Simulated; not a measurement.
# Bands of Si along high-symmetry lines

Si (space group P6₃/mmc, No. 194); a = 3.802 Å and c = 6.290 Å. These bands were calculated with the LDA functional (a plane-wave cutoff of 420 eV and 12 × 12 × 6 k-points). Dots are the computed points. Zero is the top of the valence band.

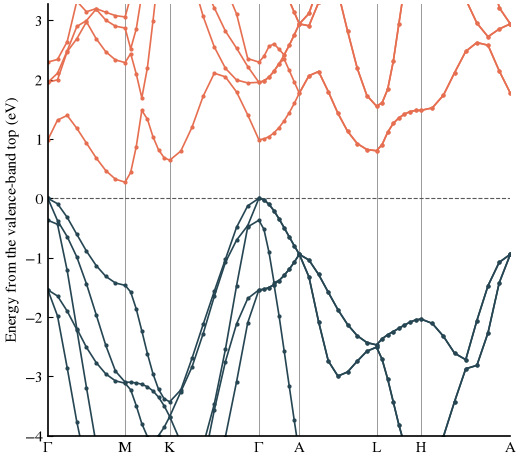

On the lines shown, the highest filled state is at Γ, the lowest empty one at M. That makes an indirect gap of 0.27 eV. Vertical transitions start at 0.99 eV, at Γ. Gaps from LDA tend to fall short of measured ones, often by a third or more. This is not the usual form of Si, which has the space group Fd3̄m.

| point | highest filled (eV) | lowest empty (eV) | difference (eV) |
| --- | --- | --- | --- |
| Γ | 0.00 | 0.99 | 0.99 |
| M | −1.47 | 0.27 | 1.74 |
| K | −3.43 | 0.64 | 4.07 |
| A | −0.94 | 1.77 | 2.72 |
| L | −2.47 | 0.80 | 3.27 |
| H | −2.03 | 1.48 | 3.52 |

Measured cost of the runs behind these results (LDA, Si, 4 atoms, k-mesh 12×12×6, cutoff 420 eV), all on 2 threads of Arm Neoverse V2, shared host:

| run | dense mesh | wall time |
| --- | --- | --- |
| cell relaxation | – | 5.7 s |
| SCF, dense-mesh levels and bands, from a saved state | 18×18×10 | 7.4 s |
